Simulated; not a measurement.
# C: 5 runs along one coordinate

System: C (4 atoms in the cell).
Method: DFT LDA+D3(BJ), scalar-relativistic, plane waves, PAW, PAW set soft_1, no spin polarisation.

The 5 runs differ only in the geometry, by a shift of atoms along one path in a fixed cell. The shift s is measured from run 3: C1 moves along the Cartesian direction (0.00, 0.00, −1.00), and C2, C3 and C4 with it in fixed proportion. The structure derives from an entry of the Crystallography Open Database.

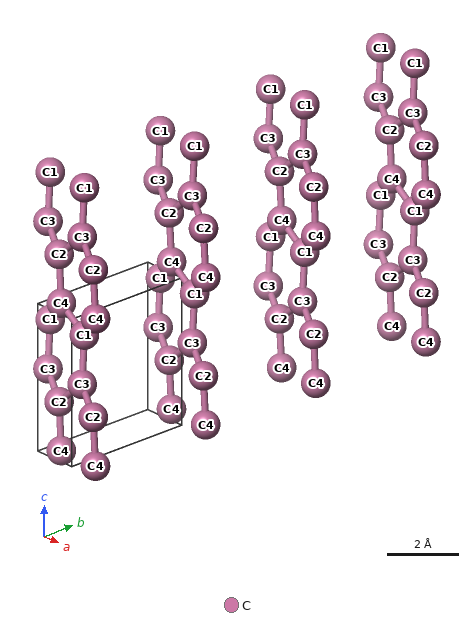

Figure 1. The structure of run 3 (ball-and-stick view of the cell of the calculation, repeated 2 × 3 × 2, seen slightly off an axis; atoms are numbered from 1 in the order of the input).

**Input of run 3**
```yaml
crystal:
  lattice:
    - [-1.2230445315, 2.1162144647, 0.0]
    - [-1.2230445315, 0.0, -3.1153734075]
    - [-3.6691335946, -2.1162144647, 0.0]
  atoms:
    - { symbol: C, position: [0.2403092881, 0.0401229984, 0.9066856134] }
    - { symbol: C, position: [0.7599241957, -0.0401229984, 0.426569892] }
    - { symbol: C, position: [0.245363647, 0.0182961857, 0.5788629592] }
    - { symbol: C, position: [0.7544028692, -0.0182961857, 0.0878815354] }
basis:
  ecutwfc: 520.0
kpoints:
  mp_grid: { grid: [18, 14, 12] }
hamiltonian:
  xc: lda
  pseudopotentials: { kind: paw, paw: { folder: soft_1 } }
  dispersion: d3bj
scf:
  occupations: { method: gaussian, width: 0.15 }
output:
  forces: true
  stress: true
  eigenvalues: true
```

Command:
```bash
dft run input.yaml --threads 4 --pin off --max-ram 8192MiB --backend cpu --events-out ev --progress --plain --runs-dir out
```

Run 2 differs from it as follows:
```diff
-    - { symbol: C, position: [0.2403092881, 0.0401229984, 0.9066856134] }
-    - { symbol: C, position: [0.7599241957, -0.0401229984, 0.426569892] }
-    - { symbol: C, position: [0.245363647, 0.0182961857, 0.5788629592] }
-    - { symbol: C, position: [0.7544028692, -0.0182961857, 0.0878815354] }
+    - { symbol: C, position: [0.2416312488, 0.0346662952, 0.9080438262] }
+    - { symbol: C, position: [0.758602235, -0.0346662952, 0.4252116792] }
+    - { symbol: C, position: [0.2440416863, 0.0237528889, 0.5775047464] }
+    - { symbol: C, position: [0.7557248299, -0.0237528889, 0.0892397482] }
```

**Results, with one run withheld**

| run | shift s of C1 (Å) | free energy per atom, from the lowest run given (meV) | pressure (GPa) | force along the path (eV/Å) |
| --- | --- | --- | --- | --- |
| 1 | −0.0340 | 0.00 | −2.99 | 0.000 |
| 2 | −0.0170 | ? | ? | ? |
| 3 | 0.0000 | 5.48 | −3.23 | −1.294 |
| 4 | 0.0340 | 22.12 | −3.93 | −2.633 |
| 5 | 0.0510 | 34.79 | −4.44 | −3.332 |

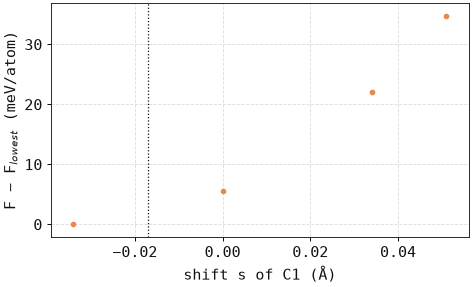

Figure 2. Free energy per atom of the runs given; the dotted line marks run 2.

Estimate the energy of run 2 from the others.

A quadratic polynomial in the coordinate, fitted to the 4 runs given, misses them by at most 0.05 meV per atom. With x = s − 0.0127, it reads F = 10.373 + 449.87 x + 4881.5 x² (meV per atom). At run 2 it gives 1.32 meV per atom, and the run itself gives 1.37. The slope of the fit gives a force −dF/ds of −0.640 eV/Å along the path (summed over the atoms that move), and the printed forces give −0.644 eV/Å. The fit has its minimum at s = −0.0334 Å.

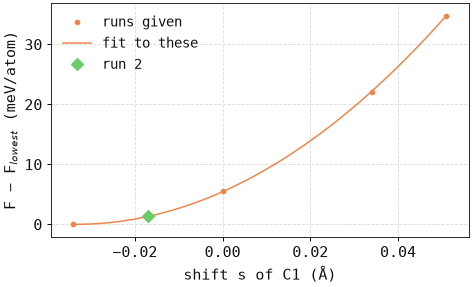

Figure 3. The fit and the withheld run.

**Output, shortened to warnings, some set-up lines, iterations and results (run 2)**
```
Warning: [file] the record states the generating functional pbe (its physics header spells it `PBE`), which answers neither for hamiltonian.xc's functional nor for the lda family's — results may be inconsistent (PPs are generated against a specific XC)
Warning: the engine holds no damping parameters fitted to this dispersion correction and functional, so the run takes those fitted to pbe (hamiltonian.dispersion, under Limitations)
Basis set: ecut = 520 eV, 847 PW (Γ)
Symmetry: 1 space group operations
k-points: 1516 of 3024 (time reversal used)
Initial density: superposition of atomic densities (chi_scale 0.1, normalization cell)
[...]
SCF iter   1: F=—  HF=-974.661882 eV  |F-HF|=—  |Δ(HF+E_count)|=         —  Δρ=1.37e-1  dr2=5.14e0  ethr=3.10e-3  ⟨swp⟩=5.5  Hψ=101089  notcnv=0
SCF iter   2: F=—  HF=-973.269497 eV  |F-HF|=—  |Δ(HF+E_count)|=    1.39e0  Δρ=7.97e-2  dr2=2.04e0  ethr=3.10e-3  ⟨swp⟩=2.2  Hψ=46689  notcnv=0
SCF iter   3: F=—  HF=-972.296874 eV  |F-HF|=—  |Δ(HF+E_count)|=   9.73e-1  Δρ=7.32e-3  dr2=7.08e-3  ethr=3.10e-3  ⟨swp⟩=3.3  Hψ=50664  notcnv=0
SCF iter   4: F=—  HF=-972.298315 eV  |F-HF|=—  |Δ(HF+E_count)|=   1.44e-3  Δρ=6.39e-4  dr2=8.41e-5  ethr=4.43e-5  ⟨swp⟩=2.0  Hψ=37510  notcnv=0
SCF iter   5: F=—  HF=-972.298332 eV  |F-HF|=—  |Δ(HF+E_count)|=   1.69e-5  Δρ=7.73e-5  dr2=1.96e-6  ethr=5.26e-7  ⟨swp⟩=2.5  Hψ=28480  notcnv=0
SCF iter   6: F=-972.298331 eV  HF=-972.298331 eV  |F-HF|=1.63e-8  |Δ(HF+E_count)|=   5.81e-7  Δρ=1.23e-5  dr2=3.36e-8  ethr=6.25e-10  ⟨swp⟩=8.0  Hψ=115762  notcnv=0
SCF 1 converged in 6 iterations: F = -972.298331 eV  dr2 = 3.36e-8
SCF converged after 6 iterations
Free energy (F): -972.298331 eV
Harris-Foulkes:  -972.298331 eV  (|F-HF|=1.63e-8)
Internal energy: -972.297488 eV  (E = F + TS)
E sigma→0 (E₀):  -972.297910 eV
Entropy (-TS):   -0.000843 eV (-0.211 meV/atom)
Fermi energy:    7.850396 eV
--- Per-component energies (eV) ---
  E_band       = -20.152649
  E_kinetic    = 355.291527
  E_local      = -511.538502  (includes V_loc(G=0)·N_el)
  E_nonlocal   = 98.372110
  E_hartree    = 151.564999
  E_xc         = -186.403907
  E_vxc        = -230.531276  (∫ρ·V_xc dr)
  E_paw        = -370.667102  (= ΣΔE_a)
  E_vpaw       = -34.875153  (= ΣTr[D̂ρ^β])
  E_aug_tail   = -0.000005  (compensation charges beyond the density's cutoff)
  E_ewald      = -508.483788
  E_disp       = -0.684150  (pairwise vdW)
  E_core_change = 0.251330  (= ΣΔE_core)
  E_smearing   = -0.000843  (= −TS)
  E_closure    = 0.000000  (closes the sum)
  Σ components = -972.298331   (vs F -972.298331, Δ=0.00e0)
--- Forces (eV/Å), atoms counted from 1 ---
  atom   1  C     -0.34848593    -0.22486264     1.88219751
  atom   2  C     -0.36176171    -0.22203820    -1.86887773
  atom   3  C      0.35689581     0.22288469     1.54678874
  atom   4  C      0.35336875     0.22402896    -1.56008491
  max |Σ_I F_I| component: 2.36e-5 eV/Å
--- Stress (GPa, compression-positive) ---
       -2.791686       0.249231      -0.272900
        0.249231      -3.597954      -0.081838
       -0.272900      -0.081839      -2.774123
  P = ⅓ Tr σ = -3.0546 GPa (-30.546 kbar)
```

Notes on the run: the PAW datasets were made with another functional; the dispersion correction has no parameters fitted for this combination and takes those fitted for PBE.

Cost: 5 timed runs behind this (LDA+D3(BJ) single point; inputs of 4 atoms) took 10 to 22 s of wall time each (median 18 s), on 4 threads of Arm Neoverse V2. The hosts were shared, so the times are rough. The program was a development build.
